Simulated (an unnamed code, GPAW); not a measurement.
# Polarisability and absorbance of two-dimensional TeWSe (model structure), part 2 of 2

A sheet has no bulk dielectric constant, so the results for TeWSe (model structure) are given per area. The structure is a model built here, which may or may not match a known phase. The cell is first relaxed with the unnamed code.

GPAW 26.7.0; DFT, PBE, plane-wave PAW (GPAW data sets), scalar-relativistic, RPA, optical limit.

So far: Set-up; Relaxation.

### Step 3. Ground state

First the ground state: is it a metal or has it a gap?

This step: DFT, PBE, plane-wave PAW (GPAW data sets), scalar-relativistic, ground state (GPAW 26.7.0).

The cell differs from the one that the last finished run ended in (c 30.708 → 19.587 Å).

gs.py

```python
from ase import Atoms
from ase.dft.bandgap import bandgap
from gpaw import GPAW, PW, FermiDirac

atoms = Atoms(['W', 'Te', 'Se'],
              cell=[[3.437336231994, 0.000000002893, 0.000000000000],
                    [-1.718668118503, 2.976820496809, 0.000000000000],
                    [0.000000000000, 0.000000000000, 19.586573580000]],
              scaled_positions=[[0.666666666667, 0.333333333333, 0.506353324100],
                                [0.000000000000, 0.000000000000, 0.410749161900],
                                [0.000000000000, 0.000000000000, 0.589250838100]],
              pbc=[True, True, False])
atoms.calc = GPAW(mode=PW(500), xc='PBE', kpts={'size': (8, 8, 1), 'gamma': True},
                  occupations=FermiDirac(0.05), maxiter=150, txt='gs.txt')
print('energy (eV)', atoms.get_potential_energy())
print('Fermi level (eV)', atoms.calc.get_fermi_level())
print('valence electrons', atoms.calc.get_number_of_electrons())
print('gap (eV)', bandgap(atoms.calc, output=None)[0])
print('direct gap (eV)', bandgap(atoms.calc, direct=True, output=None)[0])
atoms.calc.write('gs.gpw')
```

The run is started by

```bash
OMP_NUM_THREADS=1 python gs.py
```

Numbers of over 12 decimals in the logs are rounded to 6 here.

The program printed:

```text
__  _  _
 | _ |_)|_||  |
 |__||  | ||/\| - 26.7.0

Versions:
  Python: 3.12.14
  ASE:    3.29.0
  Numpy:  2.5.5
  Scipy:  1.18.1
  Libxc:  7.0.0

Input parameters:
  mode=PW(ecut=500.0),
  kpts=MonkhorstPack(size=(8, 8, 1), gamma=True),
  maxiter=150,
  occupations=Occupations(name='fermi-dirac', width=0.05, fixmagmom=False),
  xc=XC(name='PBE')

Diagonalizing LCAO Hamiltonian
Converting LCAO to pw mode

       Se

            W

       Te

Atoms  # Å, Bohr magnetons
|   | symbol |        x |        y |         z |    initial magnetic moments |
| 0 |      W | 1.718668 | 0.992274 |  9.917727 | ( 0.0000,  0.0000,  0.0000) |
| 1 |     Te | 0.000000 | 0.000000 |  8.045169 | ( 0.0000,  0.0000,  0.0000) |
| 2 |     Se | 0.000000 | 0.000000 | 11.541405 | ( 0.0000,  0.0000,  0.0000) |

Unit cell  # Å
| periodic |         x |        y |         z |   lengths |     angles |
|      yes |  3.437336 | 0.000000 |  0.000000 |  3.437336 |  90.000000 |
|      yes | -1.718668 | 2.976820 |  0.000000 |  3.437336 |  90.000000 |
|       no |  0.000000 | 0.000000 | 19.586574 | 19.586574 | 120.000000 |

Number of symmetries: 6
Symmetry operations  # r_c * U_cc + t_c -> r_c
|   | kind |            matrix            |
| 0 |  σ   |  1, 1, 0,  0,-1, 0,  0, 0, 1 |
| 1 |  E   |  1, 0, 0,  0, 1, 0,  0, 0, 1 |
| 2 |  C3  |  0, 1, 0, -1,-1, 0,  0, 0, 1 |
| 3 |  σ   |  0,-1, 0, -1, 0, 0,  0, 0, 1 |
| 4 |  σ   | -1, 0, 0,  1, 1, 0,  0, 0, 1 |
| 5 |  C3  | -1,-1, 0,  1, 0, 0,  0, 0, 1 |

BZ-sampling:
  Number of BZ points: 64
  Number of IBZ points: 10

  Monkhorst-Pack size: [8, 8, 1]
  Monkhorst-Pack shift: [0.0625, 0.0625, 0.0]

K-points  # in reciprocal-cell coordinates
|   |                                coordinates |     weight |
| 0 | (  0.00000000,   0.00000000,   0.00000000) | 0.01562500 |
| 1 | (  0.12500000,   0.00000000,   0.00000000) | 0.09375000 |
| 2 | (  0.25000000,  -0.12500000,   0.00000000) | 0.09375000 |
| 3 | (  0.25000000,   0.00000000,   0.00000000) | 0.09375000 |
| 4 | (  0.37500000,  -0.12500000,   0.00000000) | 0.18750000 |
| 5 | (  0.37500000,   0.00000000,   0.00000000) | 0.09375000 |
| 6 | (  0.37500000,   0.37500000,   0.00000000) | 0.09375000 |
| 7 | (  0.50000000,   0.25000000,   0.00000000) | 0.09375000 |
| 8 | (  0.50000000,   0.37500000,   0.00000000) | 0.18750000 |
| 9 | (  0.50000000,   0.50000000,   0.00000000) | 0.04687500 |

Plane wave coefficients: 5123
Cutoff: 500.0 eV

Spin-components: 1 (collinear spins)
Bands:           20
Projectors:      16
Spin-degeneracy: 2
Datatype:        complex128

Parallelization:
  kpt:    1
  domain: 1
  band:   1

Density:
  Valence electrons: 26.0
  Components: 1
  Grid points: [ 18  18 105]
  Charge: 0.0  # |e|

Potential:
  Grid points: [ 18  18 105]

species:
  W:
    name:    Tungsten
    id:
    Z:       74.0
    valence: 14
    core:    60
    charge:  0.0  # [|e|]
    compensation charges:
      type: gauss
      rc: 0.40  # [Å]
      lmax: 2
    cutoffs:
      filter: 2.36  # [Å]
      core: 3.02  # [Å]
    projectors
    | kind |    occ | energy [eV] | rcut [Å] |
    |   5s |  2.000 |     -78.830 |    1.344 |
    |   6s |  2.000 |      -5.697 |    1.344 |
    |   5p |  6.000 |     -43.233 |    1.355 |
    |   6p |  0.000 |      -1.367 |    1.355 |
    |   5d |  4.000 |      -4.494 |    1.228 |
    |    d |        |      22.717 |    1.228 |

    Using partial waves for W as LCAO basis

  Te:
    name:    Tellurium
    id:
    Z:       52.0
    valence: 6
    core:    46
    charge:  0.0  # [|e|]
    compensation charges:
      type: gauss
      rc: 0.36  # [Å]
      lmax: 2
    cutoffs:
      filter: 2.09  # [Å]
      core: 3.17  # [Å]
    projectors
    | kind |    occ | energy [eV] | rcut [Å] |
    |   5s |  2.000 |     -15.089 |    1.180 |
    |   5p |  4.000 |      -5.955 |    1.196 |
    |    s |        |      12.123 |    1.180 |
    |    p |        |      21.256 |    1.196 |
    |    d |        |       0.000 |    1.238 |

    Using partial waves for Te as LCAO basis

  Se:
    name:    Selenium
    id:
    Z:       34.0
    valence: 6
    core:    28
    charge:  0.0  # [|e|]
    compensation charges:
      type: gauss
      rc: 0.27  # [Å]
      lmax: 2
    cutoffs:
      filter: 1.77  # [Å]
      core: 2.67  # [Å]
    projectors
    | kind |    occ | energy [eV] | rcut [Å] |
    |   4s |  2.000 |     -17.277 |    0.847 |
    |   4p |  4.000 |      -6.512 |    1.005 |
    |    s |        |       9.935 |    0.847 |
    |    p |        |      20.699 |    1.005 |
    |    d |        |       0.000 |    0.847 |

    Using partial waves for Se as LCAO basis

Reference energy: -689665.887219  # eV

eigensolver:
  PPCG
  Converge bands: occupied
  niter=2

density mixing:
  MSR1-Mixer
  Pratt-step length: 0.05
  Maximum mixing coefficient: 0.75
  Old densities: 10
  SVD Regularization: 0.005
  Good broyden scale: 1.0
  Trust region scale: 1.0
  Backstep threshold: 4.0
  History deletion threshold: 6.0
  Fourier metric: weight=20.0, sigma=0.015

occupation numbers:
  Fermi-Dirac:
    width: 0.0500  # eV

poisson solver:
  ecut: 4000.0  # eV

xc functional:
  name: PBE with 2 nearest neighbor stencil

convergence criteria:
- Maximum [total energy] change in last 3 cyles: 0.0005 eV / valence electron
- Maximum integral of absolute [dens]ity change: 0.0001 electrons / valence electron
- Maximum integral of absolute [eigenst]ate change: 4e-08 eV^2 / valence electron
maximum number of iterations: 150

SCF iterations
|iter     |      energy | eigst |  dens |
|iter:   1||  -19.403926 | -0.07 |       |
|iter:   2||  -19.332512 | -1.79 | -1.21 |
|iter:   3||  -19.431151 | -1.47 | -1.24 |
|iter:   4||  -19.171487 | -1.80 | -1.40 |
|iter:   5||  -19.186667 | -2.11 | -1.86 |
|iter:   6||  -19.150747 | -2.48 | -1.84 |
|iter:   7||  -19.150793 | -3.81 | -2.33 |
|iter:   8||  -19.150808c| -4.55 | -3.07 |
|iter:   9||  -19.150812c| -5.05 | -3.71 |
|iter:  10||  -19.150813c| -5.55 | -4.22c|
|iter:  11||  -19.150813c| -5.94 | -4.72c|
|iter:  12||  -19.150813c| -6.36 | -5.39c|
|iter:  13||  -19.150813c| -6.71 | -5.89c|
|iter:  14||  -19.150813c| -7.10 | -6.33c|
|iter:  15||  -19.150813c| -7.43c| -6.70c|

Converged in 15 steps
Energy contributions relative to reference atoms: (reference = -689665.887219)

Energy contributions:
  Kinetic:          18.109978
  Coulomb:         -19.025931
  Zero:              0.040774
  External:          0.000000
  Xc:              -18.275635
  Entropy:          -0.000000
  Spinorbit:         0.000000
  ----------------------------
  Free energy:     -19.150813
  Extrapolated:    -19.150813

dipole moment: (-10.651603, -25.360914, -0.055643)  # |e|*Ang

Fermi level: 0.250
Eigenvalues  # (at kpt = [0.000, 0.000, 0.000])
| band index |      eig [eV] | occ [0-2] |
|          0 |       -74.196 |     2.000 |
|        ... |               |           |
|          5 |       -12.907 |     2.000 |
|          6 |        -6.208 |     2.000 |
|          7 |        -2.634 |     2.000 |
|          8 |        -2.633 |     2.000 |
|          9 |        -2.633 |     2.000 |
|         10 |        -1.289 |     2.000 |
|         11 |        -1.289 |     2.000 |
|         12 |        -0.627 |     2.000 |
|         13 |         2.384 |     0.000 |
|         14 |         2.384 |     0.000 |
|         15 |         3.146 |     0.000 |
|         16 |         3.146 |     0.000 |
|         17 |         3.486 |     0.000 |
|         18 |         4.257 |     0.000 |
|         19 |         4.523 |     0.000 |

Gap: 1.649 eV
Transition (v -> c):
  (s=0, k=6, n=12, [0.38, 0.38, 0.00]) -> (s=0, k=6, n=13, [0.38, 0.38, 0.00])
No difference between direct/indirect transitions
vacuum-level: 4.501  # V

--- standard output ---
energy (eV) -19.150813
Fermi level (eV) 0.250183
valence electrons 26.0
gap (eV) 1.649099
direct gap (eV) 1.649099
```

Read-outs, printed or worked out from the files:

* energy: -19.15 eV
* Fermi energy: 0.2502 eV
* gap on the k-mesh: 1.649 eV
* direct gap on the mesh: 1.649 eV
* electrons: 26

There is a gap, 1.65 eV on this mesh (points off the mesh can give less), so no carriers' term is needed.

### Step 4. Bands for the response

At the fixed density, many empty bands are solved on the mesh of the response, since the spectrum sums over them.

This step: DFT, PBE, plane-wave PAW (GPAW data sets), scalar-relativistic, bands at fixed density (GPAW 26.7.0).

nscf.py

```python
from ase.dft.bandgap import bandgap
from gpaw import GPAW, FermiDirac

calc = GPAW('gs.gpw').fixed_density(kpts={'size': (19, 19, 1), 'gamma': True}, nbands=54, convergence={'bands': 48},
                                    occupations=FermiDirac(0.001), txt='nscf.txt')
print('gap (eV)', bandgap(calc, output=None)[0])
print('direct gap (eV)', bandgap(calc, direct=True, output=None)[0])
print('top band over the Fermi level (eV)', min(calc.get_eigenvalues(kpt=k)[47] for k in range(len(calc.get_ibz_k_points()))) - calc.get_fermi_level())
calc.write('full.gpw', mode='all')
```

The run is started by

```bash
OMP_NUM_THREADS=1 python nscf.py
```

The program printed:

```text
Diagonalizing LCAO Hamiltonian
Converting LCAO to pw mode
convergence criteria:
- Maximum integral of absolute [eigenst]ate change: 4e-08 eV^2 / valence electron
maximum number of iterations: 150

SCF iterations
|iter     |      energy | eigst |  dens |
|iter:   1||             | +3.46 |       |
|iter:   2||             | +2.05 |       |
|iter:   3||             | +1.08 |       |
|iter:   4||             | -0.02 |       |
|iter:   5||             | -0.99 |       |
|iter:   6||             | -1.81 |       |
|iter:   7||             | -2.61 |       |
|iter:   8||             | -3.36 |       |
|iter:   9||             | -4.10 |       |
|iter:  10||             | -4.80 |       |
|iter:  11||             | -5.44 |       |
|iter:  12||             | -6.03 |       |
|iter:  13||             | -6.51 |       |
|iter:  14||             | -6.92 |       |
|iter:  15||             | -7.27 |       |
|iter:  16||             | -7.62c|       |
SCF steps: 16
  __  _  _
 | _ |_)|_||  |
 |__||  | ||/\| - 26.7.0

Versions:
  Python: 3.12.14
  ASE:    3.29.0
  Numpy:  2.5.5
  Scipy:  1.18.1
  Libxc:  7.0.0

Input parameters:
  mode=PW(ecut=500.0),
  convergence={'bands': 48},
  gpts=array([ 18,  18, 105]),
  kpts=MonkhorstPack(size=(19, 19, 1), gamma=True),
  maxiter=150,
  nbands=54,
  occupations=Occupations(name='fermi-dirac', width=0.001, fixmagmom=False),
  parallel={},
  xc=XC(name='PBE')

--- standard output ---
gap (eV) 1.419909
direct gap (eV) 1.419909
top band over the Fermi level (eV) 16.343731
```

Numbers from this step:

* gap on the k-mesh: 1.420 eV
* direct gap on the mesh: 1.420 eV

### Step 5. Dielectric function, RPA

Local fields let the induced charge screen the field inside the cell, which as a rule lowers ε, most along directions where the density is uneven.

This step: DFT, PBE, plane-wave PAW (GPAW data sets), scalar-relativistic, RPA, optical limit (GPAW 26.7.0).

df.py

```python
from gpaw.response.df import DielectricFunction

df = DielectricFunction('full.gpw', frequencies={'type': 'nonlinear', 'domega0': 0.03, 'omega2': 8},
                        ecut=60,
                        eta=0.15,
                        nbands=48,
                        truncation='2D',
                        txt='df.txt')
for direction in ['x', 'z']:
    df.get_polarizability(xc='RPA', direction=direction, filename=f'df_{direction}.csv')
```

The run is started by

```bash
OMP_NUM_THREADS=1 python df.py
```

The program printed:

```text
Using integrator: PointIntegrator
NonLinearFrequencyDescriptor(from 0.000 to 94.979 eV, 536 points)
Nonperiodic BCs:  [False False  True]
Using integrator: PointIntegrator
NonLinearFrequencyDescriptor(from 0.000 to 94.979 eV, 536 points)
Nonperiodic BCs:  [False False  True]

Calculating chi0 body with:
    Ground state adapter containing:
    Number of spins: 1
    Number of kpoints: 361
    Number of irreducible kpoints: 40
    Number of completely occupied states: 13
    Number of partially occupied states: 13

    Linear response parametrization:
    q_c: [0.0, 0.0, 0.0]
    Number of frequency points: 536
    Planewave cutoff: 60.0
    Number of bands: 48
    Number of planewaves: 205
    Broadening (eta): 0.15

Integrating chi0 body.

Symmetries of q_c:
    Direct symmetries (Uq -> q): 6
    Indirect symmetries (TUq -> q): 6
In total 12 allowed symmetries.

40 groups of equivalent kpoints. 88.919668% reduction.

Integral kind: spectral function

Calculating chi0 optical extensions with:
    Ground state adapter containing:
    Number of spins: 1
    Number of kpoints: 361
    Number of irreducible kpoints: 40
    Number of completely occupied states: 13
    Number of partially occupied states: 13

    Linear response parametrization:
    Number of frequency points: 536
    Planewave cutoff: 60.0
    Number of bands: 48
    Number of planewaves: 205
    Broadening (eta): 0.15
Integrating chi0 head and wings.

Symmetries of q_c:
    Direct symmetries (Uq -> q): 6
    Indirect symmetries (TUq -> q): 6
In total 12 allowed symmetries.

40 groups of equivalent kpoints. 88.919668% reduction.

Integral kind: spectral function wings
```

Read-outs, printed or worked out from the files:

```
static polarisability along x : 7.694 Å
strongest absorbance peak     : 3.512 eV
peak absorbance               : 18.59 %
```

Some rows of df_x.csv (energy; Re and Im without local fields; Re and Im with them):

```text
0.000000, 8.186085, -0.000000, 7.694427, -0.000000
0.460735, 8.415277, 0.161114, 7.896907, 0.141602
0.943989, 9.343070, 0.511390, 8.703850, 0.436146
1.451455, 10.700495, 3.167557, 9.983566, 2.576093
1.984998, 10.951416, 6.550852, 10.777866, 5.127608
2.546682, 7.310840, 7.593239, 7.490498, 8.151085
3.138794, 3.733079, 10.095022, 3.957105, 10.836534
3.763875, 1.091354, 9.344303, 0.556897, 9.170697
4.424758, 0.085325, 7.206454, -0.386083, 6.587481
5.124608, -1.326384, 5.259084, -1.501235, 4.714225
5.866977, -2.052672, 5.067748, -1.506879, 4.627281
6.655862, -1.627271, 2.559806, -1.652050, 2.489657
7.495775, -1.240263, 2.161979, -1.310206, 2.105126
8.391833, -0.859389, 2.415163, -0.890297, 2.199674
9.349861, -1.168911, 2.424532, -1.085417, 2.170689
10.376517, -1.474606, 1.961721, -1.332825, 1.760858
11.479449, -1.451370, 1.435613, -1.268368, 1.285549
12.667487, -1.237580, 0.965033, -1.114985, 0.858793
13.950874, -1.153706, 0.690485, -1.012375, 0.641974
```

Values under the direct gap are tails of Lorentzian lines. The absorbance of the free sheet, E ∥ x by photon energy; read off at these points:

```
photon energy (eV)  absorbance of the free sheet, E ∥ x (%)
               0.0                                        0
               1.0                                    0.320
               2.0                                     6.28
               3.0                                     16.3
               3.5                                     18.5
               4.0                                     16.5
               5.0                                     14.1
               6.0                                     15.0
               7.0                                     9.88
               8.0                                     9.86
               9.0                                     12.0
              10.0                                     10.7
              11.0                                     8.76
              12.0                                     7.50
              13.0                                     6.76
              14.0                                     5.34
```

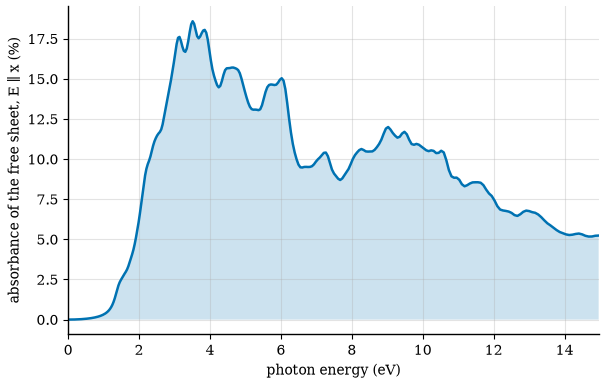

Absorbance of the free sheet, E ∥ x against photon energy.

The Im polarisability per area has structure finer than the step of the table below, so its rows give means over 1 eV, whole bins alone (the curve runs from 0 to 15.0 eV). Peaks (eV: height): E ∥ x 3.1: 10.9; E ∥ z 10.7: 0.157.

Values under the direct gap are tails of Lorentzian lines. Table of Im polarisability per area by photon energy; means over each step:

| photon energy (eV) | E ∥ x (Å) | E ∥ z (Å) |
| --- | --- | --- |
| 1 | 0.853 | 6.4e-4 |
| 2 | 5.45 | 0.00235 |
| 3 | 9.57 | 0.00903 |
| 4 | 7.94 | 0.0130 |
| 5 | 5.34 | 0.0342 |
| 6 | 4.14 | 0.0488 |
| 7 | 2.44 | 0.0647 |
| 8 | 2.13 | 0.0800 |
| 9 | 2.24 | 0.0885 |
| 10 | 1.91 | 0.0984 |
| 11 | 1.42 | 0.141 |
| 12 | 1.08 | 0.144 |
| 13 | 0.851 | 0.188 |
| 14 | 0.653 | 0.214 |

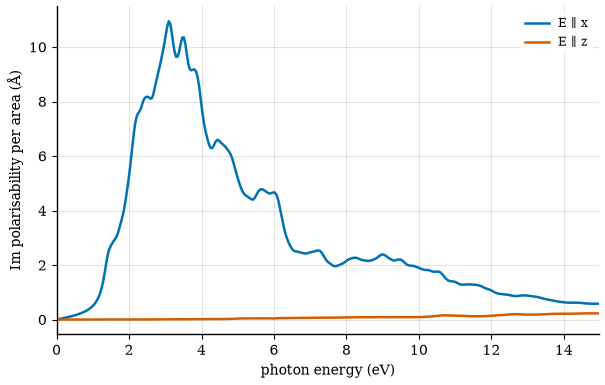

Im polarisability per area, plotted against photon energy.

Table of Re polarisability per area by photon energy:

```
photon energy (eV)  E ∥ x (Å)  E ∥ z (Å)
                 0       7.69      0.437
                 1       8.87      0.439
                 2       10.8      0.446
                 3       5.97      0.455
                 4      -1.16      0.467
                 5      -1.68      0.491
                 6      -1.84      0.492
                 7      -1.25      0.496
                 8     -0.743      0.510
                 9     -0.938      0.511
                10      -1.29      0.545
                11      -1.38      0.535
                12      -1.33      0.591
                13      -1.09      0.581
                14      -1.00      0.608
```

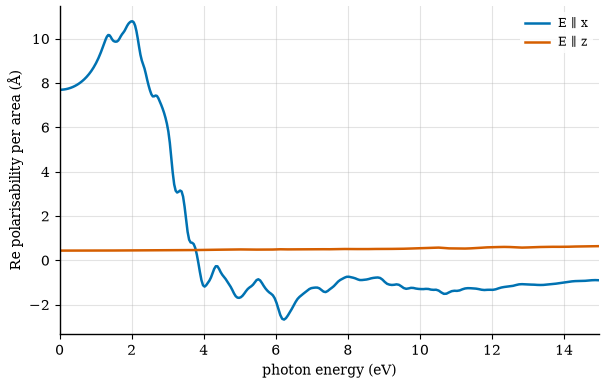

Re polarisability per area, plotted against photon energy.

### Step 6. Outcome

| Quantity | Value |
| --- | --- |
| static polarisability along x | 7.69 Å |
| strongest absorbance peak | 3.51 eV |
| peak absorbance | 18.6 % |

**Reading.** At this level (PBE, RPA) the TeWSe sheet has a static in-plane polarisability of 7.69 Å and absorbs 9.7 % of green light at normal incidence. In the base run the highest peak of the absorbance is 18.6 % of normally incident light, at 3.51 eV (E ∥ x, up to 15 eV). On the mesh the gap is 1.42 eV and the least direct gap 1.42 eV. Excitons and phonon-assisted transitions are missing; PBE gaps are as a rule too small, which pulls the onset down and the polarisability up. Spin-orbit coupling is left out although heavy atoms are present. The sum runs over mesh points, so small or evenly spaced maxima can still be ripples of the mesh. GPAW gives the polarisability directly, with the Coulomb interaction cut off across the sheet. The mesh misses the corner K of the hexagonal zone, so gaps read from it can be too wide where band edges lie there. In this version of GPAW the matrix elements of the optical limit are incomplete, which can lower ε − 1 by up to a tenth where first-row anions or d states rule, and shift it by more in d metals. Besides steps told in other documents, this task had 1 run with a known fault of program or setting; those not told in a step above aren't shown.

[Machine, clock and banner lines and Python warnings are left out of the logs.]

[Logs are printed without paths, hosts, clocks, repeated set-up lines and the standing remarks that a program may print on its own settings, such as how far it seeks lower states.]

[Hosts, paths, dates, database ids (printed as entryN), source tags and the programs' standing remarks are cut or masked in the printed files.]
